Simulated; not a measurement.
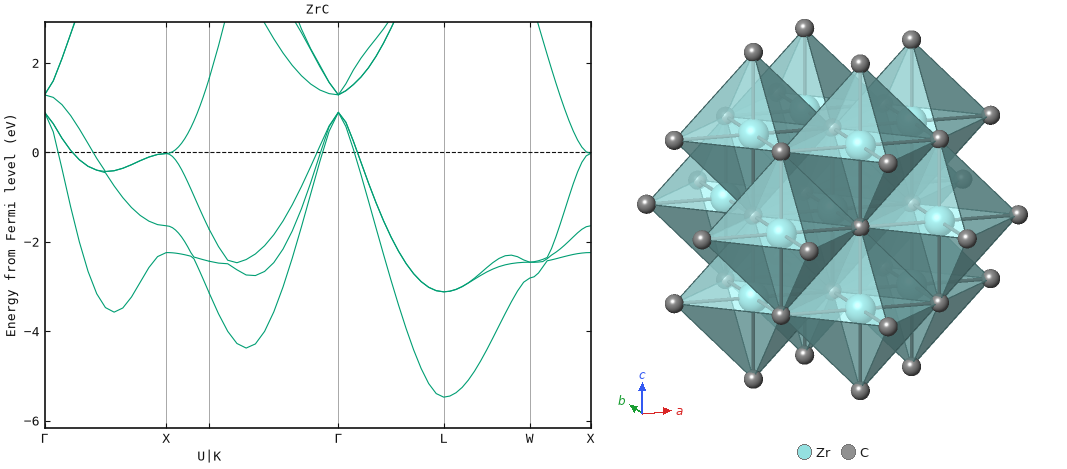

Band structure, beside the structure. Energies are counted from the Fermi level.

Calculation on ZrC, space group Fm-3m, 2 atoms in the cell.

DFT r2SCAN, scalar-relativistic, plane waves, PAW, no spin polarisation, 20×20×20 k mesh, 500 eV cutoff, Gaussian smearing of 0.1 eV.

Does this material conduct, going by its bands?

Answer. A metal: 4 bands cross the Fermi level along this path.

The r2SCAN single point behind this (2 atoms in its input) needed 18 s of wall time on one thread of Intel Xeon 6975P-C (Granite Rapids), with a peak memory of 0.51 GiB. The host was shared with other jobs. The program was a development build.
